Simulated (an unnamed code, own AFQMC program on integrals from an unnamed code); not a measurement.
**ZrNH₃ (singlet): AFQMC on the coupled-cluster ladder at distance Zr1–N2 = 2.243 Å, def2-SVP**

How near does AFQMC come to the top of the ladder for ZrNH₃ (singlet)?

The runs use the unnamed code, Gaussian basis, and an in-house AFQMC program on its integrals; all values are calculated; def2-SVP, frozen cores.

To be run: CCSD(T) on RHF; PBE (unrestricted); CCSDT(Q) on RHF; r2SCAN (unrestricted); PBE0 (unrestricted); B3LYP (unrestricted); wB97M-V (unrestricted); B2PLYP (unrestricted); Phaseless AFQMC, CISD trial on RHF; Phaseless AFQMC, single-determinant trial on RHF; UHF; CCSD(T) on UHF; CCSDT(Q) on UHF; Phaseless AFQMC, CISD trial on UHF; Free-projection AFQMC, CISD trial on UHF.

11 further runs of the same task are left out: 11 that didn't finish.

### Step 1. The geometry

The geometry derives from a PBE0/def2-TZVP stationary point (not a proven minimum). One bond is set to the value named and the two fragments are kept rigid. No spin-orbit coupling is included. Elements past krypton take def2 core potentials.

5 atoms, charge 0, spin multiplicity 1.

Atoms are counted from 1 here; the program's logs count them from 0.

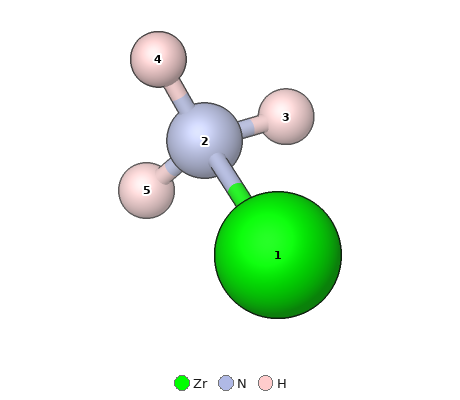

The geometry (zirconium green, nitrogen light blue, hydrogen pink); atoms are numbered from 1 in the order of the file.

### Step 2. CCSD(T) on RHF

Input file in.yaml:

```yaml
crystal:
  periodic: [false, false, false]
  atoms:
    - {symbol: Zr, position_ang: [0.000000, 0.000386, 0.362621]}
    - {symbol: N, position_ang: [-0.000001, 0.005526, -1.880403]}
    - {symbol: H, position_ang: [0.000095, -0.993912, -2.107000]}
    - {symbol: H, position_ang: [0.828533, 0.441180, -2.290710]}
    - {symbol: H, position_ang: [-0.828617, 0.441021, -2.290710]}
basis:
  gaussian: {orbitals: def2-SVP}
magnetization: {spin_polarized: false}
correlation: {method: ccsd_t, electrons: outside_noble_gas, hamiltonian_folder: ham}
```

Started as:

```console
$ dft run in.yaml --threads 1 --pin off --events-out ev --progress --plain --max-ram 24576MiB --backend cuda --devices 0, --max-vram 18GiB
```

The program printed (excerpt; [...] marks lines left out):

```text
Functional definition: HF
  name "HF"
  cite "Fock, Z. Phys. 61, 126 (1930) doi:10.1007/BF01340294"
  parent pbe
[...]
630 factors; integrals over basis functions are off by at most 1.1e-3 eV
[...]
mean field -2790.28946188 eV, -102.5412463980 hartree, gradient 2.9e-6 eV, S^2 0.000000; 16 other end points of the search recorded, 0 dependent functions left out; unrestricted orbitals would lower it
determinant -2790.28946188 eV, -102.5412463980 hartree, with singles and doubles -2797.86149806 eV, -102.8195135952 hartree
determinant -2790.27969020 eV, -102.5408872954 hartree, with singles and doubles -2797.84927416 eV, -102.8190643749 hartree
determinant -2789.97627771 eV, -102.5297370920 hartree, with singles and doubles -2797.66122739 eV, -102.8121537836 hartree
determinant -2789.91323559 eV, -102.5274203370 hartree, with singles and doubles -2797.60761903 eV, -102.8101837127 hartree
determinant -2787.04970419 eV, -102.4221874989 hartree, with singles and doubles -2794.54216560 eV, -102.6975303772 hartree
determinant -2790.28946188 eV, -102.5412463980 hartree, with no singles and doubles
determinant -2790.27969020 eV, -102.5408872954 hartree, with singles and doubles -2797.88545795 eV, -102.8203941046 hartree
determinant -2789.97627771 eV, -102.5297370920 hartree, with singles and doubles -2797.72495091 eV, -102.8144955797 hartree
determinant -2789.91323559 eV, -102.5274203370 hartree, with singles and doubles -2797.67187704 eV, -102.8125451511 hartree
5 core orbitals not correlated: weight in the atoms' cores, before any rotation towards them, 0.985 or more for the frozen orbitals, at most 0.012 for the correlated occupied ones
reference -2790.27969020 eV, -102.5408872954 hartree; 6, 6 occupied and 49, 49 virtual orbitals, 630 factors
second order -6.68206103 eV of doubles, -0.00000000 eV of singles
cycle   1  -7.60576756 eV  change    1.8e-7 eV  update   7.0e-6
[...]
cycle   6  -7.60575395 eV  change    2.4e-6 eV  update   4.2e-6
perturbative correction -0.27669210 eV, -0.0101682470 hartree
Total energy: -2798.16213624 eV, -102.8305618446 hartree
```

Run time: 30 s. Hardware: 1 × NVIDIA H100 80GB HBM3 with 1 thread of AMD EPYC 7R13 (Zen 3), shared host; peak host memory 1.6 GiB.

From the report: correlation -7.8824 eV; T1 0.051; largest double amplitude 0.20.

This run also writes the integrals to the folder ham.

### Step 3. PBE (unrestricted)

Edit in.yaml of step 2 so:

```diff
@@ -10,3 +10,4 @@
   gaussian: {orbitals: def2-SVP}
-magnetization: {spin_polarized: false}
-correlation: {method: ccsd_t, electrons: outside_noble_gas, hamiltonian_folder: ham}
+magnetization: {spin_polarized: true, initial_magnetization: 0}
+hamiltonian: {xc: {name: PBE}}
+output: {orbitals: {seedname: orbitals}}
```

Started as:

```console
$ dft run in.yaml --threads 1 --pin off --events-out ev --progress --plain --max-ram 8192MiB --backend cpu
```

The program printed (excerpt; [...] marks lines left out):

```text
Functional definition: PBE
  name "PBE"
  cite "Perdew, Burke & Ernzerhof, Phys. Rev. Lett. 77, 3865 (1996) doi:10.1103/PhysRevLett.77.3865"
  parent pbe
[...]
624 factors; their error is unknown
[...]
mean field -2812.49852056 eV, -103.3574142504 hartree, gradient 2.4e-6 eV, S^2 1.202106; 22 other end points of the search recorded, 0 dependent functions left out
reference -2812.49856394 eV, -103.3574158447 hartree; 11, 11 occupied and 49, 49 virtual orbitals, 624 factors
Total energy: -2812.49856394 eV, -103.3574158447 hartree
```

It took 44 s on 1 thread of AMD EPYC 7R13 (Zen 3), shared host; peak memory 1.6 GiB.

From the report: ⟨S²⟩ of the determinant 1.202 (pure singlet: 0.00). The determinant is far from a pure spin state, so its energy mixes those of several spin states (harmless only where they are near-degenerate, as at dissociation).

### Step 4. CCSDT(Q) on RHF

Edit in.yaml of step 3 so:

```diff
@@ -10,4 +10,3 @@
   gaussian: {orbitals: def2-SVP}
-magnetization: {spin_polarized: true, initial_magnetization: 0}
-hamiltonian: {xc: {name: PBE}}
-output: {orbitals: {seedname: orbitals}}
+magnetization: {spin_polarized: false}
+correlation: {method: ccsdt_q, electrons: outside_noble_gas}
```

Started as:

```console
$ dft run in.yaml --threads 1 --pin off --events-out ev --progress --plain --max-ram 24576MiB --backend cuda --devices 0, --max-vram 18GiB
```

The program printed:

```text
Functional definition: HF
  name "HF"
  cite "Fock, Z. Phys. 61, 126 (1930) doi:10.1007/BF01340294"
  parent pbe
  exchange = exact_x
  correlation = 0
1148 factors; integrals over basis functions are off by at most 1.6e-7 eV
mean field evaluation 1: about -2788.4621 eV, gradient 2.4e1 eV
mean field evaluation 2: about -2788.4639 eV, gradient 2.4e1 eV
mean field evaluation 4: about -2790.1943 eV, gradient 2.8e0 eV
mean field evaluation 8: about -2790.2592 eV, gradient 2.3e-1 eV
mean field evaluation 16: about -2788.4648 eV, gradient 2.4e1 eV
mean field evaluation 32: about -2790.2895 eV, gradient 4.2e-4 eV
mean field evaluation 64: about -2790.2792 eV, gradient 2.6e-1 eV
mean field evaluation 96: about -2790.2797 eV, gradient 1.6e-3 eV
mean field evaluation 128: about -2790.2860 eV, gradient 6.0e-2 eV
mean field evaluation 160: about -2790.1446 eV, gradient 6.0e-1 eV
mean field evaluation 192: about -2787.3147 eV, gradient 7.9e0 eV
mean field evaluation 224: about -2780.6138 eV, gradient 1.9e1 eV
mean field evaluation 256: about -2789.8770 eV, gradient 4.2e0 eV
mean field evaluation 288: about -2789.9245 eV, gradient 2.9e-1 eV
mean field evaluation 320: about -2787.8060 eV, gradient 2.3e0 eV
mean field evaluation 352: about -2785.4924 eV, gradient 1.1e1 eV
mean field evaluation 384: about -2786.2951 eV, gradient 6.7e0 eV
mean field evaluation 416: about -2787.0497 eV, gradient 1.4e-2 eV
mean field evaluation 448: about -2790.2797 eV, gradient 6.3e-3 eV
mean field evaluation 480: about -2789.9142 eV, gradient 4.2e-2 eV
mean field evaluation 512: about -2786.5429 eV, gradient 2.8e-4 eV
mean field evaluation 544: about -2787.0497 eV, gradient 2.9e-4 eV
mean field evaluation 576: about -2786.8608 eV, gradient 1.8e0 eV
mean field evaluation 608: about -2787.0497 eV, gradient 1.0e-3 eV
mean field evaluation 640: about -2786.2564 eV, gradient 3.4e0 eV
mean field evaluation 672: about -2789.9763 eV, gradient 1.0e-4 eV
mean field evaluation 704: about -2789.9249 eV, gradient 1.6e-1 eV
mean field evaluation 736: about -2786.7248 eV, gradient 5.6e0 eV
mean field evaluation 768: about -2785.8514 eV, gradient 4.4e0 eV
mean field evaluation 800: about -2785.2098 eV, gradient 2.3e0 eV
mean field evaluation 832: about -2789.9761 eV, gradient 4.5e-2 eV
mean field -2790.28947474 eV, -102.5412468706 hartree, gradient 6.9e-6 eV, S^2 0.000000; 16 other end points of the search recorded, 0 dependent functions left out; unrestricted orbitals would lower it
[... 1 line left out ...]
determinant -2790.28947474 eV, -102.5412468706 hartree, with singles and doubles -2797.86152233 eV, -102.8195144871 hartree
determinant -2790.27970140 eV, -102.5408877069 hartree, with singles and doubles -2797.84929797 eV, -102.8190652501 hartree
determinant -2789.97628919 eV, -102.5297375139 hartree, with singles and doubles -2797.66124537 eV, -102.8121544444 hartree
determinant -2789.91324769 eV, -102.5274207815 hartree, with singles and doubles -2797.60763587 eV, -102.8101843316 hartree
determinant -2787.04974219 eV, -102.4221888953 hartree, with singles and doubles -2794.54219799 eV, -102.6975315675 hartree
determinant -2790.28947474 eV, -102.5412468706 hartree, with no singles and doubles
determinant -2790.27970140 eV, -102.5408877069 hartree, with singles and doubles -2797.88548208 eV, -102.8203949915 hartree
determinant -2789.97628919 eV, -102.5297375139 hartree, with singles and doubles -2797.72497304 eV, -102.8144963931 hartree
determinant -2789.91324769 eV, -102.5274207815 hartree, with singles and doubles -2797.67189247 eV, -102.8125457182 hartree
[... 13 lines left out ...]
unrestricted determinant -2791.30897133 eV, -102.5787126793 hartree, S^2 1.3002
5 core orbitals not correlated: weight in the atoms' cores, before any rotation towards them, 0.985 or more for the frozen orbitals, at most 0.012 for the correlated occupied ones
[... 1 line left out ...]
second order -6.68209704 eV of doubles, -0.00000000 eV of singles
[... 346 lines left out ...]
the amplitudes didn't converge, or were refused; trying again from the screening CCSD amplitudes
[... 344 lines left out ...]
Error: not converged in 300 cycles: update norm 4.863e-2, energy change -9.069e-2 eV, smallest ratio of the change in the update to the step in singles and doubles: 1.0e-3
```

Run time: 58 s. Hardware: 1 × NVIDIA H100 80GB HBM3 with 1 thread of AMD EPYC 7R13 (Zen 3), shared host; peak host memory 1.6 GiB.

The run did not converge; it gives no energy for the table.

### Step 5. r2SCAN (unrestricted)

Edit in.yaml of step 4 so:

```diff
@@ -10,3 +10,3 @@
   gaussian: {orbitals: def2-SVP}
-magnetization: {spin_polarized: false}
-correlation: {method: ccsdt_q, electrons: outside_noble_gas}
+magnetization: {spin_polarized: true, initial_magnetization: 0}
+hamiltonian: {xc: {name: r2SCAN}}
```

Started as:

```console
$ dft run in.yaml --threads 1 --pin off --events-out ev --progress --plain --max-ram 8192MiB --backend cpu
```

The program printed (excerpt; [...] marks lines left out):

```text
Functional definition: r2SCAN
  name "r2SCAN"
  cite "Furness, Kaplan, Ning, Perdew & Sun, J. Phys. Chem. Lett. 11, 8208 (2020) doi:10.1021/acs.jpclett.0c02405"
  cite "Furness, Kaplan, Ning, Perdew & Sun, J. Phys. Chem. Lett. 11, 9248 (2020) doi:10.1021/acs.jpclett.0c03077"
  parent r2scan
[...]
624 factors; their error is unknown
[...]
mean field -2813.82457781 eV, -103.4061459558 hartree, gradient 2.4e-6 eV, S^2 1.405261; 20 other end points of the search recorded, 0 dependent functions left out
reference -2813.82460939 eV, -103.4061471164 hartree; 11, 11 occupied and 49, 49 virtual orbitals, 624 factors
Total energy: -2813.82460939 eV, -103.4061471164 hartree
```

Wall time 99 s (1 thread of AMD EPYC 7R13 (Zen 3), shared host); peak memory 1.6 GiB.

From the report: ⟨S²⟩ of the determinant 1.405 (pure singlet: 0.00). The determinant is far from a pure spin state, so its energy mixes those of several spin states (harmless only where they are near-degenerate, as at dissociation).

### Step 6. PBE0 (unrestricted)

Edit in.yaml of step 5 so:

```diff
@@ -11,2 +11,3 @@
 magnetization: {spin_polarized: true, initial_magnetization: 0}
-hamiltonian: {xc: {name: r2SCAN}}
+hamiltonian: {xc: {name: PBE0}}
+output: {orbitals: {seedname: orbitals}}
```

The command is unchanged.

The program printed (excerpt; [...] marks lines left out):

```text
Functional definition: PBE0
  name "PBE0"
  cite "Adamo & Barone, J. Chem. Phys. 110, 6158 (1999) doi:10.1063/1.478522"
  cite "Perdew, Burke & Ernzerhof, Phys. Rev. Lett. 77, 3865 (1996) doi:10.1103/PhysRevLett.77.3865"
  parent pbe
[...]
699 factors; their error is unknown
[...]
mean field -2812.07439620 eV, -103.3418279677 hartree, gradient 2.8e-6 eV, S^2 1.168435; 13 other end points of the search recorded, 0 dependent functions left out
reference -2812.07442883 eV, -103.3418291670 hartree; 11, 11 occupied and 49, 49 virtual orbitals, 699 factors
Total energy: -2812.07442883 eV, -103.3418291670 hartree
```

It took 30 s on 1 thread of AMD EPYC 7R13 (Zen 3), shared host; peak memory 1.6 GiB.

From the report: ⟨S²⟩ of the determinant 1.168 (pure singlet: 0.00). The determinant is far from a pure spin state, so its energy mixes those of several spin states (harmless only where they are near-degenerate, as at dissociation).

### Step 7. B3LYP (unrestricted)

Edit in.yaml of step 6 so:

```diff
@@ -11,3 +11,2 @@
 magnetization: {spin_polarized: true, initial_magnetization: 0}
-hamiltonian: {xc: {name: PBE0}}
-output: {orbitals: {seedname: orbitals}}
+hamiltonian: {xc: {name: B3LYP}}
```

Launched as before.

The program printed (excerpt; [...] marks lines left out):

```text
Functional definition: B3LYP
  name "B3LYP"
  cite "Stephens, Devlin, Chabalowski & Frisch, J. Phys. Chem. 98, 11623 (1994) doi:10.1021/j100096a001"
  cite "Becke, Phys. Rev. A 38, 3098 (1988) doi:10.1103/PhysRevA.38.3098"
  cite "Lee, Yang & Parr, Phys. Rev. B 37, 785 (1988) doi:10.1103/PhysRevB.37.785"
  cite "Vosko, Wilk & Nusair, Can. J. Phys. 58, 1200 (1980) doi:10.1139/p80-159"
[...]
668 factors; their error is unknown
[...]
mean field -2814.82015429 eV, -103.4427327167 hartree, gradient 9.4e-6 eV, S^2 1.035127; 17 other end points of the search recorded, 0 dependent functions left out
reference -2814.82036973 eV, -103.4427406337 hartree; 11, 11 occupied and 49, 49 virtual orbitals, 668 factors
Total energy: -2814.82036973 eV, -103.4427406337 hartree
```

It took 43 s on 1 thread of AMD EPYC 7R13 (Zen 3), shared host; peak memory 1.6 GiB.

From the report: ⟨S²⟩ of the determinant 1.035 (pure singlet: 0.00). The determinant is far from a pure spin state, so its energy mixes those of several spin states (harmless only where they are near-degenerate, as at dissociation).

### Step 8. wB97M-V (unrestricted)

Edit in.yaml of step 7 so:

```diff
@@ -11,2 +11,3 @@
 magnetization: {spin_polarized: true, initial_magnetization: 0}
-hamiltonian: {xc: {name: B3LYP}}
+hamiltonian: {xc: {name: wB97M-V}}
+output: {orbitals: {seedname: orbitals}}
```

Same command.

The program printed (excerpt; [...] marks lines left out):

```text
Functional definition: wB97M-V
  name "wB97M-V"
  cite "Mardirossian & Head-Gordon, J. Chem. Phys. 144, 214110 (2016) doi:10.1063/1.4952647"
  cite "Becke, J. Chem. Phys. 107, 8554 (1997) doi:10.1063/1.475007"
  cite "Vydrov & Van Voorhis, J. Chem. Phys. 133, 244103 (2010) doi:10.1063/1.3521275"
  # Of w^i u^j: cxij and so on, Table III.
[...]
  gx(w, u) = 1 - cx + cx01*u + cx10*w
  gss(w, u) = css00 + css04*u^4 + css10*w + css20*w^2 + css43*w^4*u^3
  gos(w, u) = cos00 + cos10*w + (cos20 + cos21*u)*w^2 + (cos60 + cos61*u)*w^6
[...]
      + integral(e_c_pw_mod_opposite_spin*gos(b97_w_opposite, b97_u_opposite)) + vv10(b, c)
653 factors; their error is unknown
178 factors; integrals over basis functions are off by at most 5.3e-5 eV
[...]
mean field -2811.03672139 eV, -103.3036941219 hartree, gradient 9.3e-6 eV, S^2 1.002564; 9 other end points of the search recorded, 0 dependent functions left out
reference -2811.03677028 eV, -103.3036959188 hartree; 11, 11 occupied and 49, 49 virtual orbitals, 653 factors
Total energy: -2811.03677028 eV, -103.3036959188 hartree
```

Run time: 70 s. Hardware: 1 thread of AMD EPYC 7R13 (Zen 3), shared host; peak memory 1.6 GiB.

From the report: ⟨S²⟩ of the determinant 1.003 (pure singlet: 0.00). The determinant is far from a pure spin state, so its energy mixes those of several spin states (harmless only where they are near-degenerate, as at dissociation).

### Step 9. B2PLYP (unrestricted)

Edit in.yaml of step 8 so:

```diff
@@ -11,3 +11,3 @@
 magnetization: {spin_polarized: true, initial_magnetization: 0}
-hamiltonian: {xc: {name: wB97M-V}}
-output: {orbitals: {seedname: orbitals}}
+hamiltonian: {xc: {name: B2PLYP}}
+correlation: {electrons: outside_noble_gas}
```

The command is unchanged.

The program printed (excerpt; [...] marks lines left out):

```text
Functional definition: B2PLYP
  name "B2PLYP"
  cite "Grimme, J. Chem. Phys. 124, 034108 (2006) doi:10.1063/1.2148954"
  cite "Becke, Phys. Rev. A 38, 3098 (1988) doi:10.1103/PhysRevA.38.3098"
  cite "Lee, Yang & Parr, Phys. Rev. B 37, 785 (1988) doi:10.1103/PhysRevB.37.785"
[...]
630 factors; integrals over basis functions are off by at most 1.1e-3 eV
[...]
mean field -2805.96916914 eV, -103.1174650116 hartree, gradient 4.3e-9 eV, S^2 1.041594; 11 other end points of the search recorded, 0 dependent functions left out
5 core orbitals not correlated: weight in the atoms' cores, before any rotation towards them, 0.995 or more for the frozen orbitals, at most 0.007 for the correlated occupied ones
reference -2805.96930336 eV, -103.1174699443 hartree; 6, 6 occupied and 49, 49 virtual orbitals, 630 factors
second order -8.04573436 eV of doubles, -0.00000000 eV of singles
Total energy: -2808.14165164 eV, -103.1973022710 hartree
```

It took 53 s on 1 thread of AMD EPYC 7R13 (Zen 3), shared host; peak memory 1.6 GiB.

From the report: ⟨S²⟩ of the determinant 1.042 (pure singlet: 0.00). The determinant is far from a pure spin state, so its energy mixes those of several spin states (harmless only where they are near-degenerate, as at dissociation).

### Step 10. Phaseless AFQMC, CISD trial on RHF

It reads the integrals that the CCSD(T) run on this determinant wrote.

Started as:

```console
$ afqmc ham --method phaseless --trial cisd --walkers 4000 --populations 20 --least-time 60 --time-step 0.005 --steps-per-block 50 --equilibration-blocks 40 --max-blocks 4000 --target-error 0.00021 --factor-cut 1e-05 --seed 5686 --release-times 0.24,0.51,0.99,1.62,2.4 --release-step 0.03 --release-every 3 --taylor-order 6
```

The program printed:

```text
orbitals 55  electrons 6 6  factors 471 of 630
reference energy -102.54088730 Eh
CCSD correlation -0.27950659 Eh in 58 cycles, weight of the determinant in the CISD state 0.7443
energy of the start -102.820389 Eh
 block  time / (1/Eh)  mean weight  energy / Eh
     1     0.250  0.9999  -102.816363
     2     0.500  1.0001  -102.818359
     3     0.750  0.9999  -102.820508
     4     1.000  0.9999  -102.822093
     5     1.250  0.9997  -102.823675
     6     1.500  0.9998  -102.824687
     7     1.750  0.9994  -102.825251
     8     2.000  1.0001  -102.825611
     9     2.250  1.0000  -102.826332
    10     2.500  0.9995  -102.826704
    13     3.250  0.9996  -102.827079
    16     4.000  0.9997  -102.827729
    19     4.750  0.9998  -102.829634
    22     5.500  1.0003  -102.829153
    25     6.250  0.9999  -102.828402
    28     7.000  1.0000  -102.829241
    31     7.750  1.0000  -102.830036
    34     8.500  1.0003  -102.829924
    37     9.250  0.9999  -102.827649
    40    10.000  0.9997  -102.830102
    43    10.750  1.0003  -102.829001
    46    11.500  0.9998  -102.829830
    49    12.250  0.9997  -102.830519
    52    13.000  1.0002  -102.831090
    55    13.750  0.9994  -102.830553
    58    14.500  1.0001  -102.834453
    61    15.250  1.0003  -102.830206
    64    16.000  0.9999  -102.833225
    67    16.750  0.9998  -102.832310
    70    17.500  1.0000  -102.832626
    73    18.250  0.9998  -102.830793
    76    19.000  1.0001  -102.830876
    79    19.750  0.9999  -102.831488
    82    20.500  0.9998  -102.830970
    85    21.250  1.0000  -102.832368
    88    22.000  0.9998  -102.830478
    91    22.750  1.0001  -102.831814
    94    23.500  0.9998  -102.831872
    97    24.250  1.0003  -102.831736
   100    25.000  1.0000  -102.833238
   103    25.750  0.9997  -102.832035
   106    26.500  0.9999  -102.831089
   109    27.250  1.0005  -102.831194
   112    28.000  1.0002  -102.832103
   115    28.750  0.9999  -102.834380
   118    29.500  0.9997  -102.831210
   121    30.250  0.9997  -102.829924
   124    31.000  1.0001  -102.829834
   127    31.750  0.9998  -102.830108
   130    32.500  1.0000  -102.832517
   133    33.250  0.9997  -102.832596
   136    34.000  1.0005  -102.832226
   139    34.750  0.9999  -102.832453
error from the spread of 20 populations
released: time / (1/Eh)  energy / Eh  error  mean overlap
  0.24  -102.831905  0.000305  0.9989
  0.51  -102.831902  0.000242  0.9996
  0.99  -102.832090  0.000321  0.9980
  1.62  -102.832411  0.000357  0.9999
  2.40  -102.833168  0.000662  1.0018
energy -102.831437 +/- 0.000302 Eh
```

Energy -2798.1860 ± 0.0082 eV. Caveats: constraint bias not in the error.

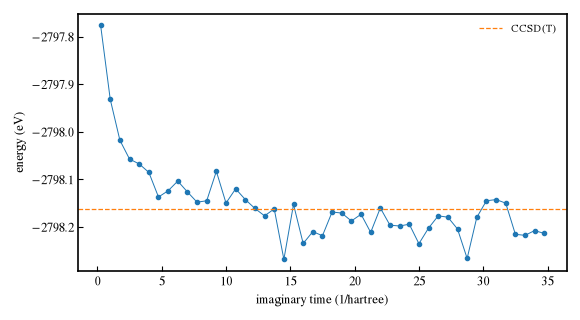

Block energies along the walk.

[end of part 1 of 2]
